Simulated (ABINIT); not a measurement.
**A GW chain in ABINIT: Mg2Ge (Fm-3m)**

How does a plane-wave GW calculation on Mg2Ge (Fm-3m) run from the first input to the gap?

Method: PBE and many-body steps on it, plane waves, in ABINIT 10.8.3.

The database entry behind the starting cell differs from later determinations by our own check (0.1 to 0.3 % short, probably kX units), so it need not match the best structure at ambient conditions.

### 1. Set-up

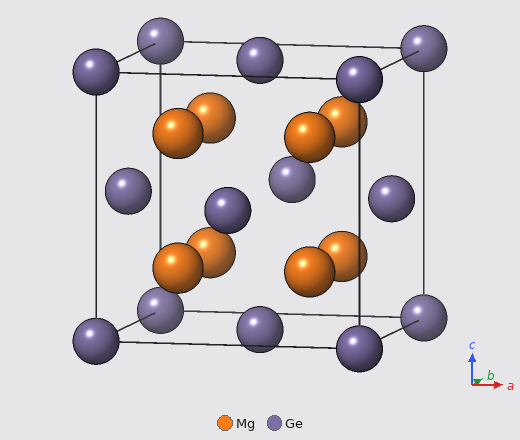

The cell as given, slightly off an axis (magnesium orange, germanium purple). This picture shows the conventional cell, with its axes. Some periodic images of atoms are drawn too.

The cell and positions come from the Crystallography Open Database and are kept as given unless a step says otherwise.

### 2. Ground state

This step: ABINIT 10.8.3; DFT, PBE, plane waves, norm-conserving pseudopotentials.

The ground-state density comes first.

run.abi reads:

```
acell 3*1.0 Angstrom
rprim 
  0.000000000000 3.189000000000 3.189000000000
  3.189000000000 0.000000000000 3.189000000000
  3.189000000000 3.189000000000 -0.000000000000
ntypat 2
znucl 12 32
natom 3
typat 1 1 2
xred 
  0.250000000000 0.250000000000 0.250000000000
  0.750000000000 0.750000000000 0.750000000000
  0.000000000000 0.000000000000 0.000000000000
pp_dirpath "pseudos"
pseudos "Mg.upf, Ge.upf"
ecut 56
ngkpt 6 6 6
nshiftk 1
shiftk 0 0 0
kptopt 1
chksymbreak 0
nband 26
occopt 1
tolvrs 1e-10
nstep 60
prtwf 0
optforces 0
optstress 0
indata_prefix "in"
outdata_prefix "out"
tmpdata_prefix "tmp"
```

Launch:

```
OMP_NUM_THREADS=1 mpirun -n 4 abinit run.abi > log
```

Numbers of over 12 decimals in the logs are rounded to 6 here.

Output:

```text
.Version 10.8.3 of ABINIT. v10.8.2 released Aug 2026.

 Symmetries : space group Fm -3 m (#225); Bravais cF (face-center cubic)
================================================================================
 Values of the parameters that define the memory need of the present run
     intxc =       0    ionmov =       0      iscf =       7    lmnmax =       6
     lnmax =       6     mgfft =      60  mpssoang =       3    mqgrid =    3001
     natom =       3  nloc_mem =       1    nspden =       1   nspinor =       1
    nsppol =       1      nsym =      48    n1xccc =    2501    ntypat =       2
    occopt =       1   xclevel =       2
-    mband =          26        mffmem =           1         mkmem =           4
       mpw =        8800          nfft =      216000          nkpt =          16
================================================================================
  Rough estimation (10% accuracy) of disk space for files :
================================================================================

--------------------------------------------------------------------------------
------------- Echo of variables that govern the present computation ------------
--------------------------------------------------------------------------------
 -outvars: echo values of preprocessed input variables --------
            acell      1.8897261259E+00  1.8897261259E+00  1.8897261259E+00 Bohr

      chksymbreak           0
             ecut      5.60000000E+01 Hartree
-          fftalg         312

              ixc     -101130
              kpt      0.00000000E+00  0.00000000E+00  0.00000000E+00
                       1.66666667E-01  0.00000000E+00  0.00000000E+00
                       3.33333333E-01  0.00000000E+00  0.00000000E+00
                       5.00000000E-01  0.00000000E+00  0.00000000E+00
                       1.66666667E-01  1.66666667E-01  0.00000000E+00
                       3.33333333E-01  1.66666667E-01  0.00000000E+00
                       5.00000000E-01  1.66666667E-01  0.00000000E+00
                      -3.33333333E-01  1.66666667E-01  0.00000000E+00
                      -1.66666667E-01  1.66666667E-01  0.00000000E+00
   [... 5 further rows ...]
                      -3.33333333E-01  3.33333333E-01  1.66666667E-01
                      -3.33333333E-01  5.00000000E-01  1.66666667E-01
         kptrlatt        6    0    0      0    6    0      0    0    6
          kptrlen      5.11351618E+01
P           mkmem           4
            natom           3
            nband          26
            ngfft          60      60      60
             nkpt          16
            nstep          60
             nsym          48
           ntypat           2
              occ      2.000000  2.000000  2.000000  2.000000  2.000000  2.000000
                       2.000000  2.000000  2.000000  2.000000  2.000000  2.000000
                       2.000000  2.000000  2.000000  2.000000  2.000000  2.000000
                       2.000000  2.000000  2.000000  0.000000  0.000000  0.000000
                       0.000000  0.000000
        optforces           0
        optstress           0
            prtwf           0
            rprim      0.0000000000E+00  3.1890000000E+00  3.1890000000E+00
[...]
spgroup         225

           tolvrs      1.00000000E-10

             xred      2.5000000000E-01  2.5000000000E-01  2.5000000000E-01
[...]
znucl       12.00000   32.00000

================================================================================

 chkinp: Checking input parameters for consistency.

================================================================================
== DATASET  1 ==================================================================
-   mpi_nproc: 4, omp_nthreads: 1 (-1 if OMP is not activated)

--- !DatasetInfo
iteration_state: {dtset: 1, }
dimensions: {natom: 3, nkpt: 16, mband: 26, nsppol: 1, nspinor: 1, nspden: 1, mpw: 8800, }
cutoff_energies: {ecut:  56.0, pawecutdg:  -1.0, }
electrons: {nelect:   4.20000000E+01, charge:   0.00000000E+00, occopt:   1.00000000E+00, tsmear:   1.00000000E-02, }

 Real(R)+Recip(G) space primitive vectors, cartesian coordinates (Bohr,Bohr^-1):
 R(1)=  0.0000000  6.0263366  6.0263366  G(1)= -0.0829691  0.0829691  0.0829691
 R(2)=  6.0263366  0.0000000  6.0263366  G(2)=  0.0829691 -0.0829691  0.0829691
 R(3)=  6.0263366  6.0263366  0.0000000  G(3)=  0.0829691  0.0829691 -0.0829691
 Unit cell volume ucvol=  4.3771372E+02 bohr^3
 Angles (23,13,12)=  6.00000000E+01  6.00000000E+01  6.00000000E+01 degrees

 getcut: wavevector=  0.0000  0.0000  0.0000  ngfft=  60  60  60
         ecut(hartree)=     56.000   => boxcut(ratio)=   2.08989

--- Pseudopotential description ------------------------------------------------
- Mg Generated using ONCVPSP code by D. R. Hamann
- 12.00000  10.00000  171031                  znucl, zion, pspdat
12 -101130 1 -1 1510                          pspcod,pspxc,lmax,lloc,mmax
     nproj     2     2     0
  pspatm : epsatm=    9.22893308
         --- l  ekb(1:nproj) -->
[...]
pspatm: atomic psp has been read  and splines computed

- Ge Generated using ONCVPSP code by D. R. Hamann
- 32.00000  22.00000  171031                  znucl, zion, pspdat
12 -101130 2 -1 1560                          pspcod,pspxc,lmax,lloc,mmax
     nproj     2     2     2
  pspatm : epsatm=   22.66992952
         --- l  ekb(1:nproj) -->
[...]
pspatm: atomic psp has been read  and splines computed

   1.72736742E+03                                ecore*ucvol(ha*bohr**3)
--------------------------------------------------------------------------------

_setup2: Arith. and geom. avg. npw (full set) are    8762.319    8762.309

================================================================================

--- !BeginCycle
iteration_state: {dtset: 1, }
solver: {iscf: 7, nstep: 60, nline: 4, wfoptalg: 0, }
tolerances: {tolvrs: 1.00E-10, }

     iter   Etot(hartree)      deltaE(h)  residm     vres2
 ETOT  1  -396.34604057274    -3.963E+02 1.095E+00 7.244E+02
 ETOT  2  -398.15824151621    -1.812E+00 6.790E-02 3.170E+03
 ETOT  3  -398.40252668550    -2.443E-01 2.405E-03 7.375E+02
 ETOT  4  -398.46453849185    -6.201E-02 2.542E-03 1.987E+01
 ETOT  5  -398.46673724359    -2.199E-03 1.639E-04 1.036E+00
 ETOT  6  -398.46681082964    -7.359E-05 5.542E-05 1.568E-03
 ETOT  7  -398.46681079152     3.812E-08 1.483E-05 1.677E-03
 ETOT  8  -398.46681091353    -1.220E-07 6.978E-05 1.583E-04
 ETOT  9  -398.46681092772    -1.420E-08 8.669E-06 1.421E-05
 ETOT 10  -398.46681092891    -1.188E-09 1.243E-04 6.470E-08
 ETOT 11  -398.46681092888     3.405E-11 1.203E-05 6.753E-10
 ETOT 12  -398.46681092887     1.648E-12 1.801E-04 3.408E-12

 At SCF step   12       vres2   =  3.41E-12 < tolvrs=  1.00E-10 =>converged.

--- !ResultsGS
iteration_state: {dtset: 1, }
comment   : Summary of ground state results
lattice_vectors:
- [  0.0000000,   6.0263366,   6.0263366, ]
- [  6.0263366,   0.0000000,   6.0263366, ]
- [  6.0263366,   6.0263366,  -0.0000000, ]
lattice_lengths: [   8.52253,    8.52253,    8.52253, ]
lattice_angles: [ 60.000,  60.000,  60.000, ] # degrees, (23, 13, 12)
lattice_volume:   4.3771372E+02
convergence: {deltae:  1.648E-12, res2:  3.408E-12, residm:  1.801E-04, diffor:  0.000E+00, }
etotal    :  -3.98466811E+02
entropy   :   0.00000000E+00
fermie    :   1.82424901E-01
cartesian_stress_tensor: null
pressure_GPa: null
xred      :
- [  2.5000E-01,   2.5000E-01,   2.5000E-01, Mg]
- [  7.5000E-01,   7.5000E-01,   7.5000E-01, Mg]
- [  0.0000E+00,   0.0000E+00,   0.0000E+00, Ge]
cartesian_forces: null
force_length_stats: {min: null, max: null, mean: null, }

 Integrated electronic density in atomic spheres:
 ------------------------------------------------
 Atom  Sphere_radius  Integrated_density
[...]
2        2.00000          8.29504452
    3        2.00000         19.57767698
================================================================================

 ----iterations are completed or convergence reached----

 Mean square residual over all n,k,spin=   43.580E-08; max=  18.006E-05
 reduced coordinates (array xred) for    3 atoms
       0.250000000000      0.250000000000      0.250000000000
       0.750000000000      0.750000000000      0.750000000000
       0.000000000000      0.000000000000      0.000000000000
 rms dE/dt=  0.0000E+00; max dE/dt=  0.0000E+00; dE/dt below (all hartree)
    1       0.000000000000      0.000000000000      0.000000000000
    2       0.000000000000      0.000000000000      0.000000000000
    3       0.000000000000      0.000000000000      0.000000000000

 cartesian coordinates (angstrom) at end:
    1      1.594500     1.594500     1.594500
    2      4.783500     4.783500     4.783500
    3      0.000000     0.000000     0.000000
 length scales=  1.889726125908  1.889726125908  1.889726125908 bohr
              =  1.000000000000  1.000000000000  1.000000000000 angstroms
 prteigrs : about to open file out_EIG
 Fermi (or HOMO) energy (hartree) =   0.18242   Average Vxc (hartree)=  -0.34152
 Eigenvalues (hartree) for nkpt=  16  k points:
 kpt#   1, nband= 26, wtk=  0.00463, kpt=  0.0000  0.0000  0.0000 (reduced coord)
  -5.80048   -3.85741   -3.85741   -3.85741   -2.61608   -2.61597   -1.39517   -1.39517
  -1.39517   -1.39467   -1.39467   -1.39467   -0.68688   -0.68688   -0.68688   -0.68622
  -0.68622   -0.17647    0.18242    0.18242    0.18242    0.22084    0.28571    0.28571
   0.28571    0.40768
 prteigrs : prtvol=0 or 1, do not print more k-points.

--- !EnergyTerms
iteration_state     : {dtset: 1, }
comment             : Components of total free energy in Hartree
kinetic             :  2.01821718366811E+02
hartree             :  1.73734337201377E+02
xc                  : -4.34315208201682E+01
Ewald energy        : -1.68414749635494E+02
psp_core            :  3.94634062563900E+00
local_psp           : -4.57915678571502E+02
non_local_psp       : -1.08207258095538E+02
total_energy        : -3.98466810928874E+02
total_energy_eV     : -1.08428342983899E+04
band_energy         : -6.85278606351401E+01

== END DATASET(S) ==============================================================
================================================================================

 -outvars: echo values of variables after computation  --------
           etotal     -3.9846681093E+02
            nband          26
             nkpt          16
          spgroup         225
 [... the other variables as echoed above ...]

 Calculation completed.
```

The job ended after 44 s (4 MPI ranks of Arm Neoverse V1, shared host; peak memory 0.49 GiB).

This step gave:

```
total energy               : -10842.8343 eV
gap                        : 0.1350 eV
k of the valence top       : 0, 0, 0
k of the conduction bottom : 0.5, 0.5, 0
least direct gap           : 1.045 eV
```

The gap is indirect, with the least direct gap 0.91 eV higher.

[end of part 1 of 3]

[Paths, hosts, dates, memory and timing lines, banners, echoed tables and standing remarks are left out of the program output.]

[Logs are printed without paths, hosts, clocks, repeated set-up lines and the standing remarks that a program may print on its own settings, such as how far it seeks lower states.]

[Runs of the session that timed out or met a known fault of the program may be left out.]

[Hosts, paths, dates, database ids (printed as entryN), source tags and the programs' standing remarks are cut or masked in the printed files.]

[G0W0 gaps are taken among the corrected bands and points alone; a level outside them can change the order at an edge.]

[Where the unnamed code stands beside ABINIT at settings called matched, ABINIT's density can come from a denser mesh and the files from another edition; pairs whose starting gaps differed by over 0.03 eV were left out, so agreement reads better than it is.]
